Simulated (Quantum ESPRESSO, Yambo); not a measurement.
A series of runs on PbS (Galena).

The database entry behind the starting cell differs from later determinations by our own check (about 0.1 % short), so it need not match the best structure at ambient conditions.

```xyz
2
Lattice="0.0000 2.9657 2.9657 2.9657 0.0000 2.9657 2.9657 2.9657 0.0000" Properties=species:S:1:pos:R:3 pbc="T T T"
Pb    0.0000    0.0000    0.0000
S     2.9657    2.9657    2.9657
```

The cell and positions come from the Crystallography Open Database and are kept as given unless a step says otherwise. Spin-orbit coupling is left out unless a run names it.

G0W0 on PBE (4×4×4 mesh, Godby-Needs plasmon pole) with the bands raised and the other setting held. Program: Yambo 5.3.0.

| run | 1000 / bands | G0W0 gap (eV) |
| --- | --- | --- |
| 482 bands, screening to 210.9 eV | 2.075 | 0.712 |
| 231 bands, screening to 210.9 eV | 4.329 | 0.668 |
| 132 bands, screening to 210.9 eV | 7.576 | 0.605 |
| 72 bands, screening to 210.9 eV | 13.89 | 0.525 |
| 41 bands, screening to 210.9 eV | 24.39 | 0.399 |

Fit the values against 1000 / bands by a straight line and predict the withheld run, 349 bands, screening to 210.9 eV (1000 / bands = 2.865). How good is the prediction?

Least squares: the means are x = 10.45 and y = 0.582 eV; Σ(x − x̄)(y − ȳ) = -4.428 and Σ(x − x̄)² = 322, so the slope is -0.01375.

G0W0: 0.725 −0.01375 x eV, with an r.m.s. residual of 0.011 eV. It predicts 0.686 eV; the run gave 0.699 eV, a miss of +0.013 eV, 4 % of the range of the series. The prediction is good.

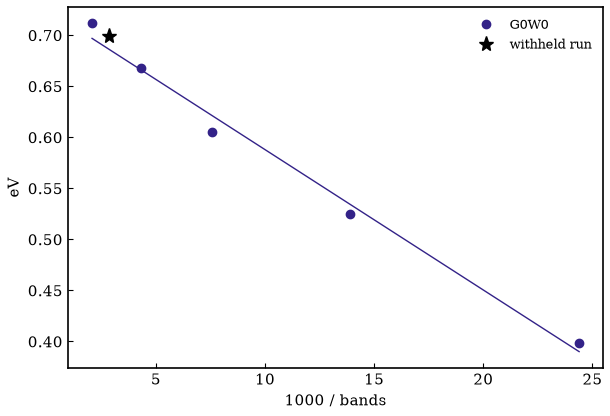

The fit and the withheld run.

An intercept here is a limit in this one setting alone. Bands and cutoff are coupled, so one setting never gives the basis limit.

Limits: not at the basis limit; model gap, bands may invert with spin-orbit coupling; no spin-orbit coupling; coarse k mesh.

Measured cost of this study's runs, whether or not they are used above (PBE, PbS, 2 atoms, cutoff 76 Ry), all on 4 MPI ranks of Arm Neoverse V1, shared host:

| program | run | k-mesh | bands | wall time |
| --- | --- | --- | --- | --- |
| Quantum ESPRESSO's pw.x | SCF | 6×6×6 | – | 7.1 s |
| Quantum ESPRESSO's pw.x | states at fixed density | 4×4×4 | 482 | 75 s |

Each time is that of one step. Some steps read the files of earlier runs, which need not all be listed here.

[Paths, hosts, dates, memory and timing lines, banners, echoed tables and standing remarks are left out of the program output.]

[Logs are printed without paths, hosts, clocks, repeated set-up lines and the standing remarks that a program may print on its own settings, such as how far it seeks lower states.]

[Runs of the session that timed out or met a known fault of the program may be left out.]

[Hosts, paths, dates, database ids (printed as entryN), source tags and the programs' standing remarks are cut or masked in the printed files.]

[This study's Quantum ESPRESSO runs used version 7.5.]
